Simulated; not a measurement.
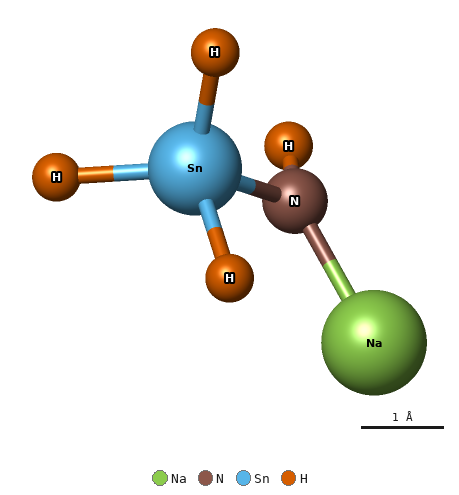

Fig. 1: The input geometry (ball-and-stick view, seen at a tilt). Sticks mark near contacts.

Run report: NaSnNH4, single-point calculation

- system: NaSnNH4
- method: RKS wB97M-V/def2-TZVPP

The geometry comes from this level: PBE0-D4/def2-TZVP.

**Input**
```yaml
crystal:
  periodic: [false, false, false]
  atoms:
    - {symbol: Na, position_ang: [-1.694339, -2.715586, 0.915574]}
    - {symbol: N, position_ang: [-0.647095, -1.424008, -0.373102]}
    - {symbol: Sn, position_ang: [-0.159139, 0.090182, 0.817903]}
    - {symbol: H, position_ang: [-0.312387, -1.283030, -1.319037]}
    - {symbol: H, position_ang: [-0.891390, -0.517030, 2.300062]}
    - {symbol: H, position_ang: [-0.858403, 1.647240, 0.535692]}
    - {symbol: H, position_ang: [1.507647, 0.374777, 1.183916]}
basis:
  gaussian: {orbitals: def2-TZVPP}
hamiltonian: {xc: {name: wB97M-V}}
```

Hardware: 2 threads of Intel Xeon @ 2.50GHz, 31 GiB of memory available, shared host.

Run as:
```bash
dft run in.yaml --threads 2 --pin off --events-out ev --progress --plain --max-ram 4352MiB
```

**Log**
```
Functional definition: wB97M-V
  name "wB97M-V"
  cite "Mardirossian & Head-Gordon, J. Chem. Phys. 144, 214110 (2016) doi:10.1063/1.4952647"
  cite "Becke, J. Chem. Phys. 107, 8554 (1997) doi:10.1063/1.475007"
  cite "Vydrov & Van Voorhis, J. Chem. Phys. 133, 244103 (2010) doi:10.1063/1.3521275"
  # Of w^i u^j: cxij and so on, Table III.
  parameter omega = 0.3/bohr
  parameter cx = 0.15
  parameter cx01 = 1.007
  parameter cx10 = 0.259
  parameter css00 = 0.443
  parameter css04 = -1.437
  parameter css10 = -4.535
  parameter css20 = -3.390
  parameter css43 = 4.278
  parameter cos00 = 1.000
  parameter cos10 = 1.358
  parameter cos20 = 2.924
  parameter cos21 = -8.812
  parameter cos60 = -1.390
  parameter cos61 = 9.142
  parameter b = 6.0
  parameter c = 0.01
  gx(w, u) = 1 - cx + cx01*u + cx10*w
  gss(w, u) = css00 + css04*u^4 + css10*w + css20*w^2 + css43*w^4*u^3
  gos(w, u) = cos00 + cos10*w + (cos20 + cos21*u)*w^2 + (cos60 + cos61*u)*w^6
  exchange = spin_sum(e_x_unif_sr(omega)*gx(b97_w, b97_u_x)) + cx*exact_x_sr(omega) + exact_x_lr(omega)
  correlation = spin_sum(e_c_pw_mod_same_spin*gss(b97_w, b97_u_same))
      + integral(e_c_pw_mod_opposite_spin*gos(b97_w_opposite, b97_u_opposite)) + vv10(b, c)
1100 factors; their error is unknown
324 factors; integrals over basis functions are off by at most 2.1e-5 eV
mean field evaluation 1: about -11790.7163 eV, gradient 6.8e1 eV
mean field evaluation 2: about -11744.0227 eV, gradient 1.2e2 eV
mean field evaluation 4: about -11799.9339 eV, gradient 9.4e0 eV
mean field evaluation 8: about -11800.1503 eV, gradient 1.7e-1 eV
mean field evaluation 16: about -11800.2100 eV, gradient 4.5e-4 eV
mean field -11800.20995677 eV, -433.6497174418 hartree, gradient 2.7e-5 eV, S^2 0.000000; 0 other end points of the search recorded, 0 dependent functions left out
reference -11800.21004348 eV, -433.6497206283 hartree; 22, 22 occupied and 147, 147 virtual orbitals, 1100 factors
Total energy: -11800.21004348 eV, -433.6497206283 hartree
```

**Results in brief**

| quantity | value |
| --- | --- |
| outcome | converged |
| total energy | −11800.2100 eV |
| SCF solution under orbital rotations | stable |
| wall time | 12 s (CPU time 20 s) |
| peak memory | 0.4 GiB |
